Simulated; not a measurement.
**Energy of TlI along a shift of atoms along one path**

System: TlI (Pm, 2 atoms in the cell).
Method: DFT PBE+D3(BJ), scalar-relativistic, plane waves, PAW, no spin polarisation.

The 5 runs differ only in the geometry, by a shift of atoms along one path in a fixed cell. The shift s is measured from run 3: I2 moves along the Cartesian direction (−1.00, 0.00, 0.00), and Tl1 with it in fixed proportion. The structure derives from an entry of the Crystallography Open Database.

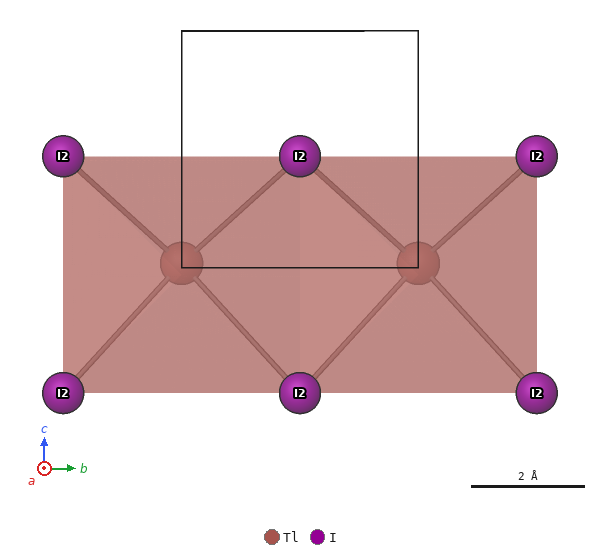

Figure 1. The structure of run 3 (polyhedral view of the cell of the calculation, set on other vectors, along the a axis; polyhedra are completed across the faces of the cell; atoms are numbered from 1 in the order of the input).

### Input of run 3
```yaml
crystal:
  lattice:
    - [4.1958944243, 0.0, 0.0]
    - [0.0, 4.1958944243, 0.0]
    - [0.0, 0.0, 4.1958944243]
  atoms:
    - { symbol: Tl, position: [0.054694787, 0.0182315957, 0.0] }
    - { symbol: I, position: [0.4119138942, 0.4706379647, 0.5] }
basis:
  ecutwfc: 420
kpoints:
  mp_grid: { grid: [6, 6, 6] }
hamiltonian:
  xc: pbe
  dispersion: d3bj
scf:
  occupations: { method: gaussian, width: 0.05 }
output:
  forces: true
  stress: true
  eigenvalues: true
```

Command:
```bash
dft run input.yaml --threads 1 --pin off --max-ram 2048MiB --backend cpu --events-out ev --progress --plain --runs-dir out
```

Lattice vectors (Å) and fractional positions of run 3:
```
   4.195894    0.000000    0.000000
   0.000000    4.195894    0.000000
   0.000000    0.000000    4.195894
Tl  0.054695  0.018232  0.000000
I   0.411914  0.470638  0.500000
```

Run 4 differs from it as follows:
```diff
-    - { symbol: Tl, position: [0.054694787, 0.0182315957, 0.0] }
-    - { symbol: I, position: [0.4119138942, 0.4706379647, 0.5] }
+    - { symbol: Tl, position: [0.0729263827, 0.0182315957, 0.0] }
+    - { symbol: I, position: [0.382551859, 0.4706379647, 0.5] }
```

### Results, with one run withheld

```tsv
run	shift s of I2 (Å)	free energy per atom, from the lowest run given (meV)	pressure (GPa)	gap on the mesh (eV)	force along the path (eV/Å)
1	−0.2464	0.00	0.31	1.60	−0.145
2	−0.1232	15.74	0.86	1.61	−0.386
3	0.0000	50.07	1.79	1.61	−0.745
4	0.1232	?	?	?	?
5	0.2464	193.25	4.57	1.20	−1.558
```

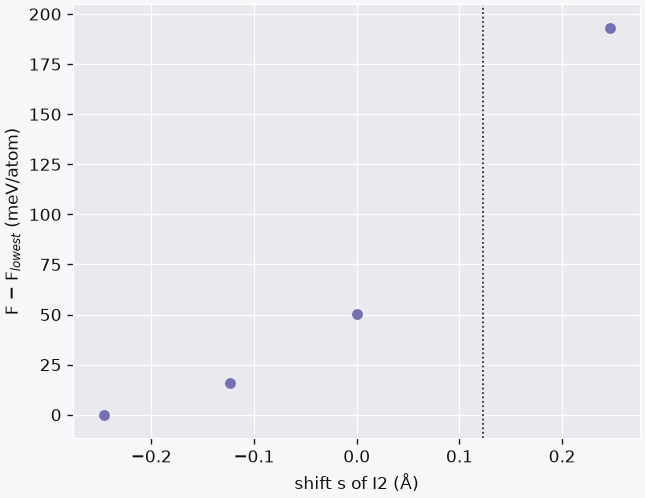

Figure 2. Free energy per atom of the runs given; the dotted line marks run 4.

What should run 4 give?

A quadratic polynomial in the coordinate, fitted to the 4 runs given, misses them by at most 1.36 meV per atom. With x = s + 0.0308, it reads F = 39.771 + 344.39 x + 752.77 x² (meV per atom). At run 4 it gives 110.66 meV per atom, and the run itself gives 108.90. The slope of the fit gives a force −dF/ds of −1.152 eV/Å along the path (summed over the atoms that move), and the printed forces give −1.167 eV/Å. The fit has no minimum inside this range. So low a polynomial doesn't follow these energies more closely. The gap on the mesh lies between 1.20 eV (run 5) and 1.61 eV (run 2); run 4 has 1.44 eV. These are gaps of this functional on this mesh, which can miss the band edges; they aren't the measured gap.

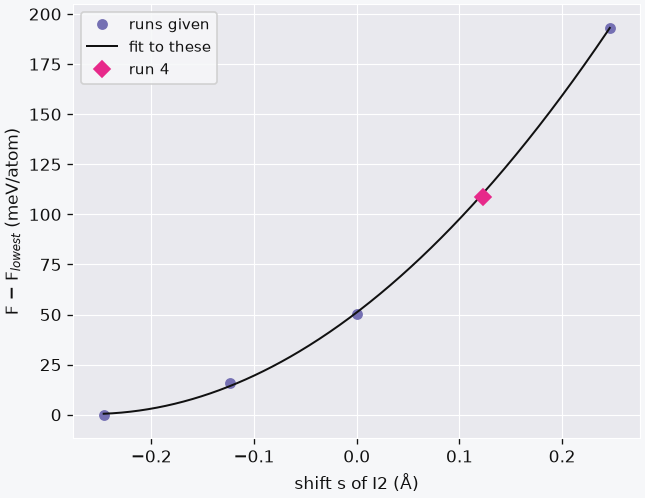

Figure 3. The fit and the withheld run.

### Output, shortened to warnings, some set-up lines, iterations and results (run 4)
```
Basis set: ecut = 420 eV, 1419 PW (Γ), exchange–correlation on 60×60×60 points (8 copies of the dense FFT grid, shifted against one another)
Symmetry: 2 space group operations
k-points: 80 of 216 (time reversal used)
Initial density: superposition of atomic densities (neutral atoms: chi_scale 0, normalization atom), corrected by the library's trained network
[...]
SCF iter   1: F=—  HF=-18958.690718 eV  |F-HF|=—  |Δ(HF+E_count)|=         —  Δρ=1.16e-3  dr2=1.49e-3  ethr=1.77e-3  ⟨swp⟩=6.9  Hψ=8381  notcnv=0
SCF iter   2: F=—  HF=-18958.689574 eV  |F-HF|=—  |Δ(HF+E_count)|=   1.14e-3  Δρ=5.73e-4  dr2=2.32e-4  ethr=4.97e-6  ⟨swp⟩=2.4  Hψ=3564  notcnv=0
SCF iter   3: F=—  HF=-18958.689666 eV  |F-HF|=—  |Δ(HF+E_count)|=   9.15e-5  Δρ=2.34e-4  dr2=2.62e-5  ethr=7.73e-7  ⟨swp⟩=3.0  Hψ=2599  notcnv=0
SCF iter   4: F=—  HF=-18958.689706 eV  |F-HF|=—  |Δ(HF+E_count)|=   4.06e-5  Δρ=7.39e-5  dr2=3.10e-6  ethr=8.73e-8  ⟨swp⟩=2.0  Hψ=2314  notcnv=0
SCF iter   5: F=—  HF=-18958.689712 eV  |F-HF|=—  |Δ(HF+E_count)|=   5.40e-6  Δρ=1.37e-5  dr2=1.63e-7  ethr=1.03e-8  ⟨swp⟩=2.0  Hψ=2320  notcnv=0
SCF iter   6: F=-18958.689712 eV  HF=-18958.689712 eV  |F-HF|=6.38e-9  |Δ(HF+E_count)|=   1.22e-7  Δρ=2.72e-6  dr2=5.96e-9  ethr=3.33e-10  ⟨swp⟩=6.7  Hψ=6682  notcnv=0
SCF 1 converged in 6 iterations: F = -18958.689712 eV  dr2 = 5.96e-9
SCF converged after 6 iterations
Free energy (F): -18958.689712 eV
Harris-Foulkes:  -18958.689712 eV  (|F-HF|=6.38e-9)
Internal energy: -18958.689712 eV  (E = F + TS)
E sigma→0 (E₀):  -18958.689712 eV
Fermi energy:    7.220297 eV
--- Per-component energies (eV) ---
  E_band       = -393.666658
  E_kinetic    = 522.335954
  E_local      = -2989.397386  (includes V_loc(G=0)·N_el)
  E_nonlocal   = 226.960968
  E_hartree    = 1402.145649
  E_xc         = -359.979722
  E_vxc        = -271.933322  (∫ρ·V_xc dr)
  E_paw        = -14978.317432  (= ΣΔE_a)
  E_vpaw       = -685.923298  (= ΣTr[D̂ρ^β])
  E_aug_tail   = 0.000025  (compensation charges beyond the density's cutoff)
  E_ewald      = -2781.823075
  E_disp       = -0.614693  (pairwise vdW)
  E_smearing   = -0.000000  (= −TS)
  E_closure    = 0.000000  (closes the sum)
  Σ components = -18958.689712   (vs F -18958.689712, Δ=0.00e0)
--- Forces (eV/Å), atoms counted from 1 ---
  atom   1  Tl    -0.72024082    -0.35940800     0.00000000
  atom   2  I      0.72022442     0.35939489     0.00000000
  max |Σ_I F_I| component: 1.64e-5 eV/Å
--- Stress (GPa, compression-positive) ---
        1.762225       1.092733       0.000000
        1.092733       3.582906       0.000000
        0.000000       0.000000       3.803353
  P = ⅓ Tr σ = 3.0495 GPa (30.495 kbar)
```

Notes: Spin–orbit coupling is left out, which matters for Tl.

Time and hardware: 5 timed runs behind this (PBE+D3(BJ) single point; inputs of 2 atoms) took 7.5 to 12 s of wall time each (median 11 s), on one thread of Arm Neoverse V1. The hosts were shared with other jobs. The program was a development build.
